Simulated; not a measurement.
# HfO2 (P2_1/c): the host for defect calculations

Before any defect goes in: HfO2 (P2_1/c) at rest, and how it screens a charge.

Method: plane-wave PAW DFT, r2SCAN; relaxation of the host's cell and atoms; PAW set soft_1, in the first sound run; inputs show where later runs differ.

### 1. Set-up

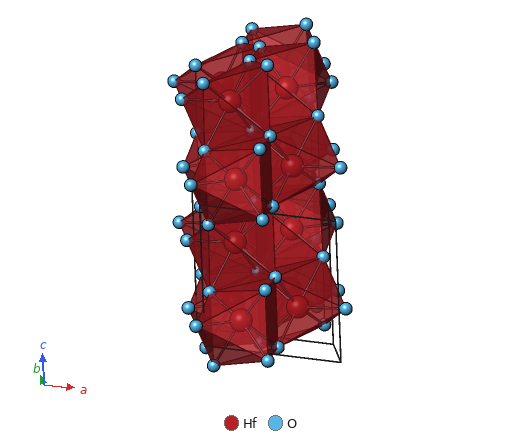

Start, viewed slightly off an axis; hafnium red, oxygen blue. 1×2×2 cells are drawn. Some periodic images of atoms are drawn too.

### 2. Host cell relaxation

Cell and atoms are relaxed together, until forces and stress fall under their thresholds.

File cell/input.yaml:

```yaml
crystal:
  lattice:
    - [5.094175, 0.0, 0.0]
    - [0.0, 5.1506447, 0.0]
    - [-0.876169, 0.0, 5.2029535]
  atoms:
    - { symbol: Hf, position: [0.27613578, 0.45806468, 0.70790733] }
    - { symbol: Hf, position: [0.72386422, 0.95806468, 0.79209267] }
    - { symbol: Hf, position: [0.72386422, 0.54193532, 0.29209267] }
    - { symbol: Hf, position: [0.27613578, 0.04193532, 0.20790733] }
    - { symbol: O, position: [0.44799782, 0.74252595, 0.97857799] }
    - { symbol: O, position: [0.55200218, 0.24252595, 0.52142201] }
    - { symbol: O, position: [0.55200218, 0.25747405, 0.02142201] }
    - { symbol: O, position: [0.44799782, 0.75747405, 0.47857799] }
    - { symbol: O, position: [0.06836078, 0.33075888, 0.34625278] }
    - { symbol: O, position: [0.93163922, 0.83075888, 0.15374722] }
    - { symbol: O, position: [0.93163922, 0.66924112, 0.65374722] }
    - { symbol: O, position: [0.06836078, 0.16924112, 0.84625278] }
basis:
  ecutwfc: 500
  xc_grid: 2
hamiltonian:
  xc: r2scan
  pseudopotentials: { kind: paw, paw: { folder: soft_1 } }
kpoints:
  mp_grid: { grid: [6, 6, 6] }
scf:
  occupations: { method: fixed }
  max_iter: 100
relax:
  f_tol: 0.005
  max_steps: 60
  cell: {}
output:
  forces: true
  stress: true
checkpoint:
  write: "../cell.run"
  compress: false
  write_wavefunctions: false
  write_every: 100000
```

On the command line:

```console
> dft run input.yaml --threads 32 --pin off --max-ram 56524MiB --backend cuda --events-out ev --progress --plain --runs-dir out --max-vram 78GiB
```

Numbers of over 12 decimals in the logs are rounded to 6 here.

What it wrote:

```text
Engine: dft, aarch64-unknown-linux-gnu
[...]
Pseudopotential: Hf, paw, valence charge 26, recommended cutoff 500 eV (meta_gga), soft_1/Hf.paw
Pseudopotential: O, paw, valence charge 6, recommended cutoff 500 eV (meta_gga), soft_1/O.paw
Functional definition: r2SCAN
[...]
Crystal: 12 atoms, lattice volume = 136.517 Å³
Basis set: ecut = 500 eV, 3489 PW (Γ), exchange–correlation on 80×80×80 points (8 copies of the dense FFT grid, shifted against one another)
Bands: 92, of which v1, the nominal top of the filled ones, is band 76 counted from 1 (75 counted from 0)
[...]
Space group: P21/c (ITA 14), of the structure as read, at distance tolerance 5.1e-5 Å
k-points: 80 of 216
[...]
relax step   1: F+E_penalty+E_count = -67508.61004110 eV  Δ(F+E_penalty+E_count) = +0.000e0 eV  max|allowed force component| = 8.328e-2 eV/Å  Δτ_max = 0.0000 Å  P = +3.856 GPa  Ω = 136.517 Å³  (11 SCF [...]
[...]
Crystal: 12 atoms, lattice volume = 138.987 Å³
Basis set: ecut = 500 eV, 3559 PW (Γ), exchange–correlation on 80×80×80 points (8 copies of the dense FFT grid, shifted against one another)
[...]
SCF iter   2: F=—  HF=-67508.632795 eV  |F-HF|=—  |Δ(HF+E_count)|=   3.07e-2  Δρ=1.44e-3  dr2=3.28e-3  dr2_τ=1.05e-4  ethr=5.69e-6  ⟨swp⟩=2.9  Hψ=12931  notcnv=0  defer=1120
[...]
SCF iter   7: F=-67508.631642 eV  HF=-67508.631642 eV  |F-HF|=3.00e-7  |Δ(HF+E_count)|=   8.98e-7  Δρ=2.46e-5  dr2=7.84e-7  dr2_τ=1.10e-7  ethr=7.89e-10  ⟨swp⟩=4.0  Hψ=29455  notcnv=0
SCF 2 converged in 7 iterations: F = -67508.631642 eV  dr2 = 7.84e-7
[...]
relax step   7: F+E_penalty+E_count = -67508.63475212 eV  Δ(F+E_penalty+E_count) = -1.167e-3 eV  max|allowed force component| = 1.858e-3 eV/Å  Δτ_max = 0.0000 Å  P = -0.010 GPa  Ω = 138.457 Å³  stress [...]
[...]
--- Relaxed structure (6 steps of the walk, 6 accepted, 1 SCFs on fresh bases) ---
[...]
```

Run time: 8 s. Hardware: 1 × NVIDIA GB200 with 32 threads of Arm Neoverse V2, shared host; peak memory 1.2 GiB; 34 s of CPU time.

The steps of the relaxation:

| step | energy less that of the first step (eV) | largest force component (eV/Å) | pressure (GPa) | volume (Å³) |
| --- | --- | --- | --- | --- |
| 1 | 0.0000 | 0.0833 | 3.86 | 136.52 |
| 2 | -0.0216 | 0.0283 | -0.76 | 138.99 |
| 3 | -0.0230 | 0.0221 | -0.06 | 138.56 |
| 4 | -0.0232 | 0.0074 | 0.05 | 138.51 |
| 5 | -0.0234 | 0.0062 | 0.03 | 138.50 |
| 6 | -0.0235 | 0.0018 | 0.00 | 138.46 |
| 7 | -0.0247 | 0.0019 | -0.01 | 138.46 |

The log counts 1 steps on a newly chosen plane-wave basis, not all of them marked here; energy and pressure can jump at such steps.

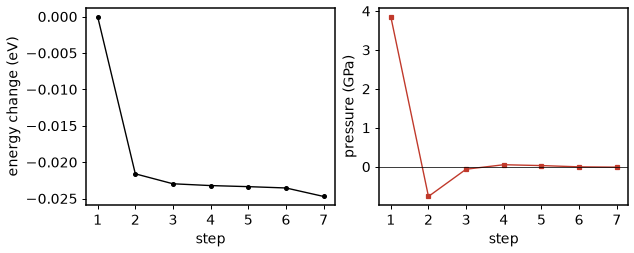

Energy and pressure along the relaxation.

| cell as run | before | after | change |
| --- | --- | --- | --- |
| a (Å) | 5.094 | 5.115 | +0.4 % |
| b (Å) | 5.151 | 5.181 | +0.6 % |
| c (Å) | 5.276 | 5.297 | +0.4 % |
| β (°) | 99.56 | 99.46 | -0.1 % |
| volume (Å³/atom) | 11.38 | 11.54 | +1.4 % |

The atoms that moved most (Å, as changes of fractional coordinates times the final cell):

| atom | dx | dy | dz | length |
| --- | --- | --- | --- | --- |
| O11 | -0.010 | -0.014 | 0.010 | 0.020 |
| O9 | 0.010 | 0.014 | -0.010 | 0.020 |
| O12 | 0.010 | -0.014 | -0.010 | 0.020 |
| O10 | -0.010 | 0.014 | 0.010 | 0.020 |

This step gave:

- pressure: -0.01023 GPa

The relaxation ends with a largest force component of 0.0019 eV/Å and a pressure of -0.01 GPa.

### 3. Dielectric tensors of the host

The response to a uniform electric field gives the electronic dielectric tensor.

This step: plane-wave PAW DFPT, PBEsol; dielectric tensors, Born charges and zone-centre modes of the host; PAW set soft_1.

File eps/input.yaml:

```yaml
crystal:
  lattice:
    - [5.1147252449, 0.0, 0.0043909604]
    - [0.0, 5.1813143374, 0.0]
    - [-0.8752188019, 0.0, 5.2238375711]
  atoms:
    - { symbol: Hf, position: [0.2761773384, 0.4581728403, 0.7082614185] }
    - { symbol: Hf, position: [0.7238226616, 0.9581728403, 0.7917385815] }
    - { symbol: Hf, position: [0.7238226616, 0.5418271597, 0.2917385815] }
    - { symbol: Hf, position: [0.2761773384, 0.0418271597, 0.2082614185] }
    - { symbol: O, position: [0.4479969725, 0.7423715742, 0.9784219222] }
    - { symbol: O, position: [0.5520030275, 0.2423715742, 0.5215780778] }
    - { symbol: O, position: [0.5520030275, 0.2576284258, 0.0215780778] }
    - { symbol: O, position: [0.4479969725, 0.7576284258, 0.4784219222] }
    - { symbol: O, position: [0.0699426689, 0.3334753591, 0.3442632163] }
    - { symbol: O, position: [0.9300573311, 0.8334753591, 0.1557367837] }
    - { symbol: O, position: [0.9300573311, 0.6665246409, 0.6557367837] }
    - { symbol: O, position: [0.0699426689, 0.1665246409, 0.8442632163] }
basis:
  ecutwfc: 420
hamiltonian:
  xc: pbesol
  pseudopotentials: { kind: paw, paw: { folder: soft_1 }, xc_functional: pbe }
kpoints:
  mp_grid: { grid: [5, 5, 5] }
scf:
  occupations: { method: fixed }
  max_iter: 100
phonons:
  method: dfpt
  dielectric: true
  rigid_motions: translations
```

What it wrote:

```text
[...]
Crystal: 12 atoms, lattice volume = 138.457 Å³
Basis set: ecut = 420 eV, 2703 PW (Γ), exchange–correlation on 72×72×72 points (8 copies of the dense FFT grid, shifted against one another)
Bands: 92, of which v1, the nominal top of the filled ones, is band 76 counted from 1 (75 counted from 0)
[...]
k-points: 63 of 125 (irreducible under 1 space group operation, time reversal used)
[...]
SCF iter   1: F=—  HF=-66907.247310 eV  |F-HF|=—  |Δ(HF+E_count)|=         —  Δρ=9.31e-2  dr2=9.73e0  ethr=3.10e-3  ⟨swp⟩=4.0  Hψ=16602  notcnv=0  defer=739
[...]
SCF iter   2: F=—  HF=-66905.007605 eV  |F-HF|=—  |Δ(HF+E_count)|=    2.24e0  Δρ=4.13e-2  dr2=2.20e0  ethr=3.10e-3  ⟨swp⟩=2.0  Hψ=11534  notcnv=0  defer=739
[...]
SCF iter  14: F=-66904.251193 eV  HF=-66904.251193 eV  |F-HF|=1.46e-11  |Δ(HF+E_count)|=  2.91e-11  Δρ=1.45e-7  dr2=2.06e-11  ethr=1.00e-12  ⟨swp⟩=14.7  Hψ=42076  notcnv=0
SCF 1 converged in 14 iterations: F = -66904.251193 eV  dr2 = 2.06e-11
[...]
SCF 1 converged in 5 iterations: F = -66903.964366 eV  dr2 = 8.75e-8
[...]
SCF converged after 14 iterations
[...]
```

The job ended after 21 s (1 × NVIDIA GB200 with 32 threads; peak memory 4.5 GiB).

Electronic dielectric tensor:

```
5.04 0.00 0.14
0.00 5.06 0.00
0.14 0.00 4.74
```

Static dielectric tensor:

```
21.35  0.00  1.58
 0.00 19.46  0.00
 1.58  0.00 15.71
```

The principal values of the electronic dielectric tensor are 4.68, 5.06 and 5.09. The principal values of the static dielectric tensor are 15.30, 19.46 and 21.76.

### 4. Primitive cell on a dense mesh

A dense mesh gives the host's converged energy, against which the supercell's sampling is tested.

This step: plane-wave PAW DFT, r2SCAN; single point of the host's primitive cell on a dense mesh; PAW set soft_1.

dense/input.yaml, as its differences from eps/input.yaml of step 3:

```diff
@@ -19,14 +19,11 @@
 basis:
-  ecutwfc: 420
+  ecutwfc: 500
+  xc_grid: 2
 hamiltonian:
-  xc: pbesol
-  pseudopotentials: { kind: paw, paw: { folder: soft_1 }, xc_functional: pbe }
+  xc: r2scan
+  pseudopotentials: { kind: paw, paw: { folder: soft_1 } }
 kpoints:
-  mp_grid: { grid: [5, 5, 5] }
+  mp_grid: { grid: [6, 6, 6] }
 scf:
-  occupations: { method: fixed }
-  max_iter: 100
-phonons:
-  method: dfpt
-  dielectric: true
-  rigid_motions: translations
+  occupations: { method: fermi_dirac, width: 0.01 }
+  max_iter: 80
```

What it wrote:

```text
[...]
Crystal: 12 atoms, lattice volume = 138.457 Å³
Basis set: ecut = 500 eV, 3535 PW (Γ), exchange–correlation on 80×80×80 points (8 copies of the dense FFT grid, shifted against one another)
Bands: 88, of which v1, the nominal top of the filled ones, is band 76 counted from 1 (75 counted from 0)
[...]
k-points: 80 of 216
[...]
SCF iter   2: F=—  HF=-67508.857997 eV  |F-HF|=—  |Δ(HF+E_count)|=   9.43e-1  Δρ=4.47e-2  dr2=2.39e0  dr2_τ=1.63e-1  ethr=3.10e-3  ⟨swp⟩=2.3  Hψ=14787  notcnv=0  defer=482
[...]
SCF iter  10: F=—  HF=-67508.634752 eV  |F-HF|=—  |Δ(HF+E_count)|=   2.31e-7  Δρ=1.08e-5  dr2=1.44e-7  dr2_τ=1.77e-8  ethr=3.95e-9  ⟨swp⟩=2.0  Hψ=11530  notcnv=0  defer=482
SCF iter  11: F=-67508.634752 eV  HF=-67508.634752 eV  |F-HF|=1.09e-9  |Δ(HF+E_count)|=   7.72e-8  Δρ=2.44e-6  dr2=7.72e-9  dr2_τ=2.63e-10  ethr=9.11e-11  ⟨swp⟩=3.0  Hψ=14066  notcnv=0
SCF 1 converged in 11 iterations: F = -67508.634752 eV  dr2 = 7.72e-9
[...]
SCF converged after 11 iterations
Free energy (F): -67508.634752 eV
[...]
Fermi energy:    14.892710 eV
[...]
```

Elapsed: 1.9 s, on 1 × NVIDIA GB200 with 32 threads; peak memory 1.1 GiB.

### 5. Self-consistent run

This step: plane-wave PAW DFT, r2SCAN; single point of the defect-free supercell, a test of its k-points; PAW set soft_1.

System of this step: HfO2 (P2_1/c). The cell holds 96 atoms: 32 Hf and 64 O. Its edges and angles: a = 10.229 Å, b = 10.363 Å, c = 10.593 Å, α = 90.0°, β = 99.5°, γ = 90.0°.

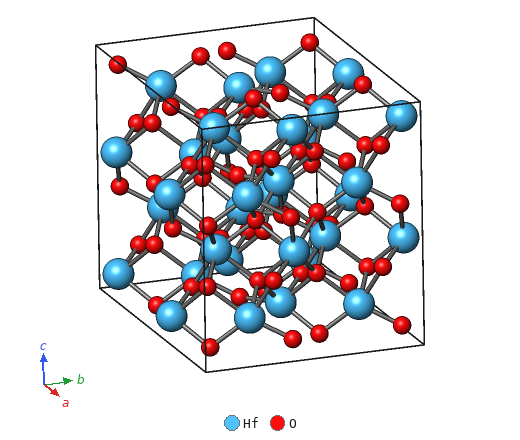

The cell of this step (hafnium blue, oxygen red).

File pristine.sampling/input.yaml:

```yaml
crystal:
  lattice:
    - [10.2294504898, 0.0, 0.0087819208]
    - [0.0, 10.3626286749, 0.0]
    - [-1.7504376039, 0.0, 10.4476751421]
  atoms:
    - { symbol: Hf, position: [0.1380886692, 0.2290864202, 0.3541307092] }
    - { symbol: Hf, position: [0.3619113308, 0.4790864202, 0.3958692908] }
    - { symbol: Hf, position: [0.3619113308, 0.2709135798, 0.1458692908] }
    - { symbol: Hf, position: [0.1380886692, 0.0209135798, 0.1041307092] }
    - { symbol: O, position: [0.2239984862, 0.3711857871, 0.4892109611] }
    - { symbol: O, position: [0.2760015138, 0.1211857871, 0.2607890389] }
    - { symbol: O, position: [0.2760015138, 0.1288142129, 0.0107890389] }
    - { symbol: O, position: [0.2239984862, 0.3788142129, 0.2392109611] }
    - { symbol: O, position: [0.0349713344, 0.1667376796, 0.1721316082] }
    - { symbol: O, position: [0.4650286656, 0.4167376796, 0.0778683918] }
    - { symbol: O, position: [0.4650286656, 0.3332623204, 0.3278683918] }
    - { symbol: O, position: [0.0349713344, 0.0832623204, 0.4221316082] }
    - { symbol: Hf, position: [0.1380886692, 0.2290864202, 0.8541307092] }
    - { symbol: Hf, position: [0.3619113308, 0.4790864202, 0.8958692908] }
    - { symbol: Hf, position: [0.3619113308, 0.2709135798, 0.6458692908] }
    - { symbol: Hf, position: [0.1380886692, 0.0209135798, 0.6041307092] }
    - { symbol: O, position: [0.2239984862, 0.3711857871, 0.9892109611] }
    - { symbol: O, position: [0.2760015138, 0.1211857871, 0.7607890389] }
    - { symbol: O, position: [0.2760015138, 0.1288142129, 0.5107890389] }
    - { symbol: O, position: [0.2239984862, 0.3788142129, 0.7392109611] }
    - { symbol: O, position: [0.0349713344, 0.1667376796, 0.6721316081] }
    - { symbol: O, position: [0.4650286656, 0.4167376796, 0.5778683919] }
    - { symbol: O, position: [0.4650286656, 0.3332623204, 0.8278683919] }
    - { symbol: O, position: [0.0349713344, 0.0832623204, 0.9221316082] }
    - { symbol: Hf, position: [0.1380886692, 0.7290864202, 0.3541307092] }
    - { symbol: Hf, position: [0.3619113308, 0.9790864202, 0.3958692908] }
    - { symbol: Hf, position: [0.3619113308, 0.7709135798, 0.1458692908] }
    - { symbol: Hf, position: [0.1380886692, 0.5209135798, 0.1041307092] }
    - { symbol: O, position: [0.2239984862, 0.8711857871, 0.4892109611] }
    - { symbol: O, position: [0.2760015138, 0.6211857871, 0.2607890389] }
[... 60 atom lines left out ...]
    - { symbol: O, position: [0.7760015138, 0.6288142129, 0.5107890389] }
    - { symbol: O, position: [0.7239984862, 0.8788142129, 0.7392109611] }
    - { symbol: O, position: [0.5349713344, 0.6667376796, 0.6721316081] }
    - { symbol: O, position: [0.9650286656, 0.9167376796, 0.5778683919] }
    - { symbol: O, position: [0.9650286656, 0.8332623204, 0.8278683919] }
    - { symbol: O, position: [0.5349713344, 0.5832623204, 0.9221316082] }
basis:
  ecutwfc: 500
  xc_grid: 2
hamiltonian:
  xc: r2scan
  pseudopotentials: { kind: paw, paw: { folder: soft_1 } }
kpoints:
  mp_grid: { grid: [1, 1, 1], shift: [0.25, 0.25, 0.25] }
scf:
  occupations: { method: fermi_dirac, width: 0.01 }
  max_iter: 80
```

What it wrote:

```text
[...]
Crystal: 96 atoms, lattice volume = 1107.655 Å³
Basis set: ecut = 500 eV, 28081 PW (Γ), exchange–correlation on 150×160×160 points (8 copies of the dense FFT grid, shifted against one another)
Bands: 704, of which v1, the nominal top of the filled ones, is band 608 counted from 1 (607 counted from 0)
[...]
k-points: 1
[...]
SCF iter   2: F=—  HF=-540070.864401 eV  |F-HF|=—  |Δ(HF+E_count)|=    7.55e0  Δρ=4.47e-2  dr2=1.91e1  dr2_τ=1.31e0  ethr=3.10e-3  ⟨swp⟩=3.0  Hψ=1431  notcnv=0  defer=88
[...]
SCF iter  10: F=—  HF=-540069.086994 eV  |F-HF|=—  |Δ(HF+E_count)|=   2.42e-6  Δρ=1.16e-5  dr2=1.26e-6  dr2_τ=1.90e-7  ethr=3.87e-9  ⟨swp⟩=2.0  Hψ=1222  notcnv=0  defer=88
SCF iter  11: F=-540069.086995 eV  HF=-540069.086995 eV  |F-HF|=3.78e-7  |Δ(HF+E_count)|=   6.38e-7  Δρ=4.08e-6  dr2=1.41e-7  dr2_τ=2.02e-8  ethr=8.22e-11  ⟨swp⟩=3.0  Hψ=1732  notcnv=0
SCF 1 converged in 11 iterations: F = -540069.086995 eV  dr2 = 1.41e-7
[...]
SCF converged after 11 iterations
Free energy (F): -540069.086995 eV
[...]
Fermi energy:    14.934947 eV
[...]
```

Run time: 1.9 s. Hardware: 1 × NVIDIA GB200 with 32 threads; peak memory 1.5 GiB.

This step gave:

```yaml
energy_over_dense_mesh: -9.35e-5 eV/atom
```

### 6. Defect free supercell relaxed from its symmetric sites

This cell, the one that will hold the defects, is built from the relaxed host. Its coarser k-points can move the atoms a little, so it is relaxed from the symmetric sites, as the reference for the test of stability.

This step: plane-wave PAW DFT, r2SCAN; relaxation of the defect-free supercell from its symmetric sites; PAW set soft_1.

pristine.symmetric/input.yaml, as its differences from pristine.sampling/input.yaml of step 5:

```diff
@@ -54 +54,12 @@
   max_iter: 80
+output:
+  forces: true
+relax:
+  f_tol: 0.01
+  max_steps: 60
+  escape_saddle: false
+checkpoint:
+  write: "../pristine.symmetric.run"
+  compress: false
+  write_wavefunctions: false
+  write_every: 100000
```

What it wrote:

```text
[...]
Crystal: 96 atoms, lattice volume = 1107.655 Å³
Basis set: ecut = 500 eV, 28081 PW (Γ), exchange–correlation on 150×160×160 points (8 copies of the dense FFT grid, shifted against one another)
Bands: 730, of which v1, the nominal top of the filled ones, is band 608 counted from 1 (607 counted from 0)
[...]
k-points: 1
[...]
SCF 1 converged in 10 iterations: F = -540069.086994 eV  dr2 = 1.15e-6
[...]
relax step   1: F+E_penalty+E_count = -540069.08699442 eV  Δ(F+E_penalty+E_count) = +0.000e0 eV  max|allowed force component| = 5.399e-3 eV/Å  Δτ_max = 0.0000 Å  (10 SCF iters, dr2 threshold 2.50e-6 e [...]
[...]
SCF iter   1: F=—  HF=-540069.086994 eV  |F-HF|=—  |Δ(HF+E_count)|=         —  Δρ=1.11e-5  dr2=1.16e-6  dr2_τ=1.88e-7  ethr=9.54e-11  ⟨swp⟩=1.0  Hψ=1652  notcnv=0  defer=89
automatic band count: iteration 1 solves 705 bands in place of 730: the levels show a gap, and the empty bands left out lie too high to hold charge; the band table lists the bands solved (type scf.n_e [...]
[...]
SCF 2 converged in 4 iterations: F = -540069.086995 eV  dr2 = 1.49e-8
relax step   2: F+E_penalty+E_count = -540069.08699476 eV  Δ(F+E_penalty+E_count) = -3.418e-7 eV  max|allowed force component| = 5.368e-3 eV/Å  Δτ_max = 0.0000 Å  (4 SCF iters, accepted)
[...]
SCF 3 converged in 2 iterations: F = -540069.086995 eV  dr2 = 8.28e-9
SCF converged after 2 iterations
[...]
```

Run time: 2.6 s. Hardware: 1 × NVIDIA GB200 with 32 threads; peak memory 1.5 GiB.

Hardly anything moved in the relaxation; the energy changed by under 0.2 meV an atom.

### 7. Defect free supercell relaxed from displaced atoms

This step: plane-wave PAW DFT, r2SCAN; relaxation of the defect-free supercell from random displacements, a test of the host's stability; PAW set soft_1.

pristine.rattled/input.yaml, as its differences from pristine.symmetric/input.yaml of step 6:

```diff
@@ -58,6 +58,6 @@
   f_tol: 0.01
-  max_steps: 60
-  escape_saddle: false
+  max_steps: 120
+  random_displacement: { amplitude: 0.08, seed: 5745 }
 checkpoint:
-  write: "../pristine.symmetric.run"
+  write: "../pristine.rattled.run"
   compress: false
```

What it wrote:

```text
[...]
Crystal: 96 atoms, lattice volume = 1107.655 Å³
Basis set: ecut = 500 eV, 28081 PW (Γ), exchange–correlation on 150×160×160 points (8 copies of the dense FFT grid, shifted against one another)
Bands: 730, of which v1, the nominal top of the filled ones, is band 608 counted from 1 (607 counted from 0)
[...]
k-points: 1
[...]
SCF 1 converged in 11 iterations: F = -540063.161008 eV  dr2 = 8.50e-7
[...]
relax step   1: F+E_penalty+E_count = -540063.16100821 eV  Δ(F+E_penalty+E_count) = +0.000e0 eV  max|allowed force component| = 3.205e0 eV/Å  Δτ_max = 0.0000 Å  (11 SCF iters, dr2 threshold 2.50e-6 eV [...]
[...]
SCF 2 converged in 8 iterations: F = -540066.504323 eV  dr2 = 3.71e-5
[...]
relax step   6: F+E_penalty+E_count = -540069.08705488 eV  Δ(F+E_penalty+E_count) = -7.509e-8 eV  max|allowed force component| = 5.343e-3 eV/Å  Δτ_max = 0.0000 Å  (2 SCF iters, accepted)
[...]
SCF 7 converged in 2 iterations: F = -540069.087055 eV  dr2 = 2.51e-8
SCF converged after 2 iterations
[...]
```

Wall time 6 s (1 × NVIDIA GB200 with 32 threads); peak memory 1.5 GiB; 18 s of CPU time.

Step by step:

| step | energy less that of the first step (eV) | largest force component (eV/Å) |
| --- | --- | --- |
| 1 | 0.0000 | 3.2052 |
| 2 | -3.3433 | 2.0559 |
| 3 | -5.9214 | 0.0599 |
| 4 | -5.9214 | 0.0604 |
| 5 | -5.9260 | 0.0053 |
| 6 | -5.9260 | 0.0053 |

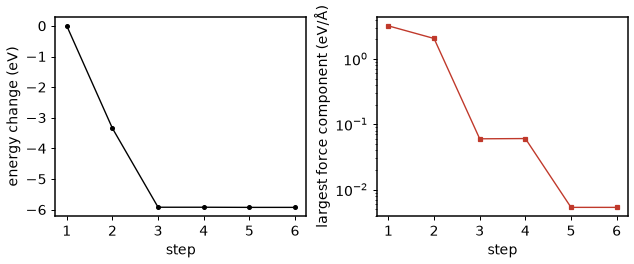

Energy and largest force along the relaxation.

The relaxation ends 62 meV an atom lower than the displaced start, with a largest force component of 0.0053 eV/Å.

### 8. What came out

| Quantity | Value |
| --- | --- |
| primitive cell vectors, lengths | 5.115, 5.181, 5.297 Å |
| electronic dielectric constant | principal values (4.68, 5.06, 5.09) |
| static dielectric constant | principal values (15.30, 19.46, 21.76) |
| gap on the k-mesh of the response run (PBEsol) | 4.04 eV |
| supercell relaxed in its symmetry less the displaced and relaxed one | 0.000 eV |
| energy an atom at one point at (¼, ¼, ¼) less that on the dense mesh | 0.000 eV |

What this shows: Step 7: The energy fell by 5.926 eV from the randomly displaced start; the atoms end within 0.005 Å of the sites as typed, once the mean shift is taken out. The displaced cell ends within 0.01 eV of the symmetric one relaxed in its symmetry, so no lower structure shows in this supercell. The k-mesh can miss the band edges, so this gap is an upper bound at this level. All at zero temperature.

[Logs are printed without paths, hosts, clocks, repeated set-up lines and the standing remarks that a program may print on its own settings, such as how far it seeks lower states.]

[Hosts, paths, dates, database ids (printed as entryN), source tags and the programs' standing remarks are cut or masked in the printed files.]

[Runs of the host that timed out are not shown.]

[For some hosts the program warned that the k-mesh of the response run may be too coarse for force constants and the static dielectric constant; such warnings are not always shown.]
